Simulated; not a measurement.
# Energy of GaP along a shift of atoms along one path

System: GaP (P6₃mc, 4 atoms in the cell).
Method: DFT PBEsol, scalar-relativistic, plane waves, PAW, PAW set soft_1, no spin polarisation.

The 6 runs differ only in the geometry, by a shift of atoms along one path in a fixed cell. The shift s is measured from run 4: Ga1 moves along the Cartesian direction (0.00, 0.00, −1.00), and Ga2 with it in fixed proportion. The structure derives from a Materials Project entry.

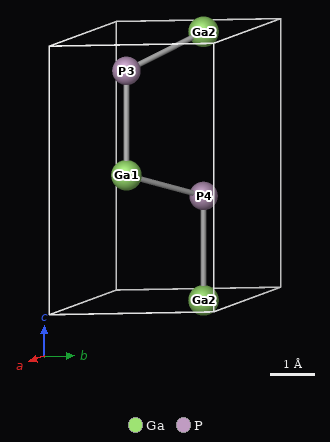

Figure 1. The structure of run 4 (ball-and-stick view of the cell of the calculation, seen slightly off an axis; atoms are numbered from 1 in the order of the input).

## Input of run 4
```yaml
crystal:
  lattice:
    - [3.8331308375, 0.0, 0.0]
    - [-1.9165654187, 3.3195886813, 0.0]
    - [0.0, 0.0, 6.3187970033]
  atoms:
    - { symbol: Ga, position: [0.6666666667, 0.3333333333, 0.4851842937] }
    - { symbol: Ga, position: [0.3333333333, 0.6666666667, -0.0148157063] }
    - { symbol: P, position: [0.6666666667, 0.3333333333, 0.8739394569] }
    - { symbol: P, position: [0.3333333333, 0.6666666667, 0.3739394569] }
basis:
  ecutwfc: 420
kpoints:
  mp_grid: { grid: [9, 9, 4] }
hamiltonian:
  xc: pbesol
  pseudopotentials: { kind: paw, paw: { folder: soft_1 } }
scf:
  occupations: { method: gaussian, width: 0.05 }
output:
  forces: true
  stress: true
  eigenvalues: true
```

Command:
```bash
dft run input.yaml --threads 1 --pin off --max-ram 2048MiB --backend cpu --events-out ev --progress --plain --runs-dir out
```

Lattice vectors (Å) and fractional positions of run 4:
```
   3.833131    0.000000    0.000000
  -1.916565    3.319589    0.000000
   0.000000    0.000000    6.318797
Ga  0.666667  0.333333  0.485184
Ga  0.333333  0.666667 -0.014816
P   0.666667  0.333333  0.873939
P   0.333333  0.666667  0.373939
```

Run 5 differs from it as follows:
```diff
-    - { symbol: Ga, position: [0.6666666667, 0.3333333333, 0.4851842937] }
-    - { symbol: Ga, position: [0.3333333333, 0.6666666667, -0.0148157063] }
+    - { symbol: Ga, position: [0.6666666667, 0.3333333333, 0.4703080443] }
+    - { symbol: Ga, position: [0.3333333333, 0.6666666667, -0.0296919557] }
```

## Results, with one run withheld

```csv
run,shift s of Ga1 (Å),"free energy per atom, from the lowest run given (meV)",pressure (GPa),gap on the mesh (eV),force along the path (eV/Å)
1,−0.3760,251.04,3.71,0.71,8.883
2,−0.2820,88.81,1.35,1.11,5.091
3,−0.1880,4.84,0.23,1.32,2.187
4,0.0000,0.00,0.41,0.98,−1.571
5,0.0940,?,?,?,?
6,0.1880,118.17,2.21,0.27,−3.130
```

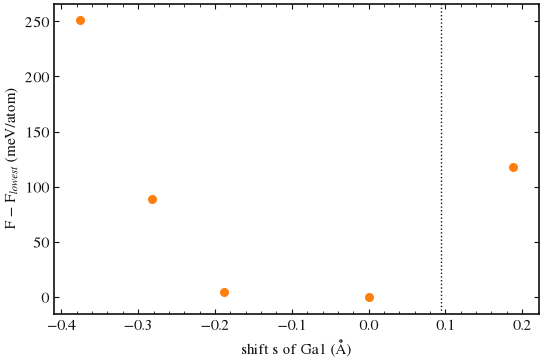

Figure 2. Free energy per atom of the runs given; the dotted line marks run 5.

What should run 5 give?

A cubic polynomial in the coordinate, fitted to the 5 runs given, misses them by at most 0.75 meV per atom. With x = s + 0.1316, it reads F = −17.021 − 200.71 x + 2920.9 x² − 3034.6 x³ (meV per atom). At run 5 it gives 51.52 meV per atom, and the run itself gives 49.98. The slope of the fit gives a force −dF/ds of −2.615 eV/Å along the path (summed over the atoms that move), and the printed forces give −2.596 eV/Å. The fit has its minimum at s = −0.0952 Å. So low a polynomial doesn't follow these energies more closely. The gap on the mesh lies between 0.27 eV (run 6) and 1.32 eV (run 3); run 5 has 0.57 eV. These are gaps of this functional on this mesh, which can miss the band edges; they aren't the measured gap.

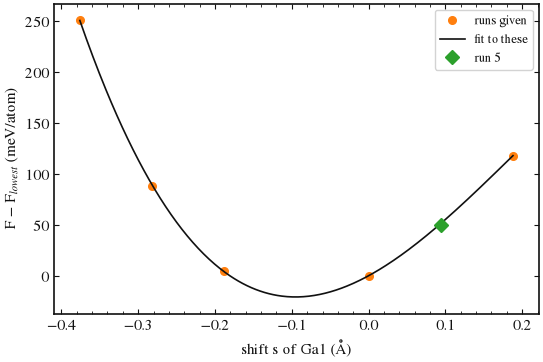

Figure 3. The fit and the withheld run.

## Output, shortened to warnings, some set-up lines, iterations and results (run 5)
```
Warning: [file] the record states the generating functional pbe (its physics header spells it `PBE`), which answers neither for hamiltonian.xc's functional nor for the pbesol family's — results may be inconsistent (PPs are generated against a specific XC)
Warning: [file] the record states the generating functional pbe (its physics header spells it `PBE`), which answers neither for hamiltonian.xc's functional nor for the pbesol family's — results may be inconsistent (PPs are generated against a specific XC)
Basis set: ecut = 420 eV, 1581 PW (Γ), exchange–correlation on 54×54×90 points (8 copies of the dense FFT grid, shifted against one another)
Symmetry: 12 space group operations
k-points: 36 of 324 (time reversal used)
Initial density: superposition of atomic densities (chi_scale 0.1, normalization cell, long waves kept (reshape's long-wave potential 0.00 eV rms))
[...]
SCF iter   1: F=—  HF=-8968.147770 eV  |F-HF|=—  |Δ(HF+E_count)|=         —  Δρ=4.51e-2  dr2=1.31e0  ethr=3.10e-3  ⟨swp⟩=6.8  Hψ=4172  notcnv=0
SCF iter   2: F=—  HF=-8967.886024 eV  |F-HF|=—  |Δ(HF+E_count)|=   2.62e-1  Δρ=2.59e-2  dr2=3.78e-1  ethr=3.10e-3  ⟨swp⟩=2.0  Hψ=1224  notcnv=0
SCF iter   3: F=—  HF=-8967.828050 eV  |F-HF|=—  |Δ(HF+E_count)|=   5.80e-2  Δρ=5.34e-3  dr2=2.28e-2  ethr=1.05e-3  ⟨swp⟩=2.1  Hψ=1488  notcnv=0
SCF iter   4: F=—  HF=-8967.809489 eV  |F-HF|=—  |Δ(HF+E_count)|=   1.86e-2  Δρ=2.03e-3  dr2=5.29e-3  ethr=6.34e-5  ⟨swp⟩=2.0  Hψ=1585  notcnv=0
SCF iter   5: F=—  HF=-8967.809752 eV  |F-HF|=—  |Δ(HF+E_count)|=   2.63e-4  Δρ=8.78e-4  dr2=7.56e-4  ethr=1.47e-5  ⟨swp⟩=2.0  Hψ=1443  notcnv=0
SCF iter   6: F=—  HF=-8967.810458 eV  |F-HF|=—  |Δ(HF+E_count)|=   7.07e-4  Δρ=1.14e-4  dr2=1.50e-5  ethr=2.10e-6  ⟨swp⟩=2.5  Hψ=1272  notcnv=0
SCF iter   7: F=—  HF=-8967.810485 eV  |F-HF|=—  |Δ(HF+E_count)|=   2.64e-5  Δρ=3.49e-5  dr2=8.88e-7  ethr=4.18e-8  ⟨swp⟩=2.6  Hψ=1407  notcnv=0
SCF iter   8: F=-8967.810487 eV  HF=-8967.810487 eV  |F-HF|=3.52e-8  |Δ(HF+E_count)|=   2.07e-6  Δρ=5.58e-6  dr2=2.35e-8  ethr=2.78e-10  ⟨swp⟩=8.4  Hψ=4093  notcnv=0
SCF 1 converged in 8 iterations: F = -8967.810487 eV  dr2 = 2.35e-8
SCF converged after 8 iterations
Free energy (F): -8967.810487 eV
Harris-Foulkes:  -8967.810487 eV  (|F-HF|=3.52e-8)
Internal energy: -8967.810487 eV  (E = F + TS)
E sigma→0 (E₀):  -8967.810487 eV
Fermi energy:    7.798712 eV
--- Per-component energies (eV) ---
  E_band       = -120.213375
  E_kinetic    = 362.250692
  E_local      = -3356.901747  (includes V_loc(G=0)·N_el)
  E_nonlocal   = -118.359335
  E_hartree    = 2029.263545
  E_xc         = -270.601313
  E_vxc        = -235.047502  (∫ρ·V_xc dr)
  E_paw        = -4991.193299  (= ΣΔE_a)
  E_vpaw       = -830.682189  (= ΣTr[D̂ρ^β])
  E_aug_tail   = -0.000423  (compensation charges beyond the density's cutoff)
  E_ewald      = -2624.086757
  E_core_change = 1.818150  (= ΣΔE_core)
  E_smearing   = -0.000000  (= −TS)
  E_closure    = -0.000000  (closes the sum)
  Σ components = -8967.810487   (vs F -8967.810487, Δ=0.00e0)
--- Forces (eV/Å), atoms counted from 1 ---
  atom   1  Ga    -0.00000000     0.00000000     1.29802302
  atom   2  Ga     0.00000000     0.00000000     1.29802302
  atom   3  P     -0.00000000    -0.00000000    -1.29803131
  atom   4  P      0.00000000     0.00000000    -1.29803131
  max |Σ_I F_I| component: 1.66e-5 eV/Å
--- Stress (GPa, compression-positive) ---
        3.571460       0.000000       0.000000
       -0.000000       3.571460       0.000000
        0.000000       0.000000      -3.522202
  P = ⅓ Tr σ = 1.2069 GPa (12.069 kbar)
```

The program warns: the PAW datasets were made with another functional.

Run times: 6 timed runs behind this (PBEsol single point; inputs of 4 atoms) took 12 to 13 s of wall time each (median 12 s), on one thread of Arm Neoverse N1. The hosts were shared with other jobs. The program was a development build.
